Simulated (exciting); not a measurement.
Consider BaSnF6, space group R-3.

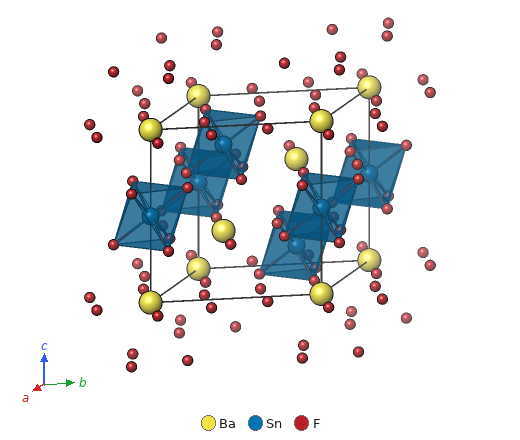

The structure (barium yellow, tin blue, fluorine red). Some periodic images of atoms are drawn too.

```xyz
8
Lattice="3.7013 2.1369 2.4687 -3.7013 2.1369 2.4687 0.0000 -4.2739 2.4687" Properties=species:S:1:pos:R:3 pbc="T T T"
Ba    0.0000    0.0000    0.0000
Sn    0.0000    0.0000    3.7031
F    -1.5009    0.4120    2.4774
F    -0.3937    1.5058    4.9288
F    -1.1072   -1.0938    4.9288
F     1.5009   -0.4120    4.9288
F     1.1072    1.0938    2.4774
F     0.3937   -1.5058    2.4774
```

Absorber: atom 3, with 1 Sn at 1.98 Å (terminal, site symmetry 1). Method: exciting, all-electron LAPW+lo, LDA, exchange and screened direct term (singlet BSE), 3×3×3 shifted k points, 52 conduction bands, |G+q| up to 3 bohr⁻¹, full RPA screening with nempty = 84, Lorentzian half width 0.45 eV.

Question: What does the F K spectrum look like, and is there a bound core exciton?

Bound core exciton? Yes on this mesh: the first bright state (over 5 % of the brightest) lies at -2.74 eV from the Kohn–Sham onset and at -3.04 eV from the lowest bare transition of its own mesh. Maxima (height): -2.7 eV (0.71), 1.7 eV (1.00), 7.9 eV (0.40) and 16.2 eV (0.18).

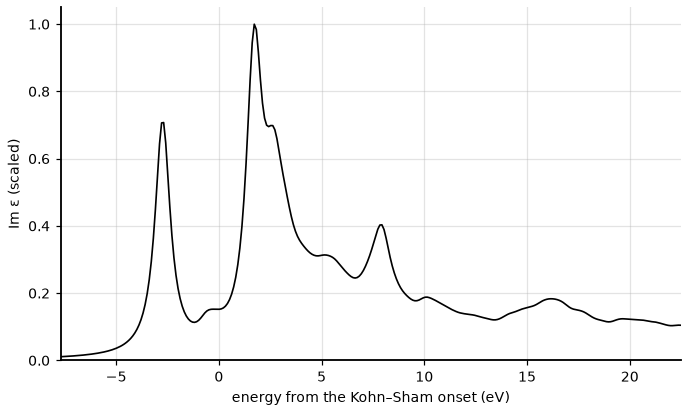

Energy from the Kohn–Sham onset, core level to the lowest empty state found on the meshes used; Im ε in relative units.

With 27 k points the binding energies are rough, and fine structure above the first lines is partly noise of the mesh. Exchange and the short-range direct term aren't converged in the kernel cutoff. The zero comes from the unshifted 3×3×3 ground-state mesh; it is exact only where the band minimum lies on that mesh. The structure is a Materials Project entry, computed there, and may be a hypothetical form.

Wall times in the study that this comes from, which may hold more runs than are used here (exciting, LDA, LAPW, BaSnF6, 8 atoms, k-mesh 3×3×3), all on 4 MPI ranks of Arm Neoverse V1, shared host:

| run | empty bands | runs | wall time |
| --- | --- | --- | --- |
| SCF | – | 2 | 2.1 min each |
| core-level BSE | 52 | 1 | 20 min |

Each time is that of one step. Some steps read the files of earlier runs, which need not all be listed here.

[Banner, clock and machine lines of the logs are left out without a mark of their own.]

[Logs are printed without paths, hosts, clocks, repeated set-up lines and the standing remarks that a program may print on its own settings, such as how far it seeks lower states.]

[Hosts, paths, dates, database ids (printed as entryN), source tags and the programs' standing remarks are cut or masked in the printed files.]
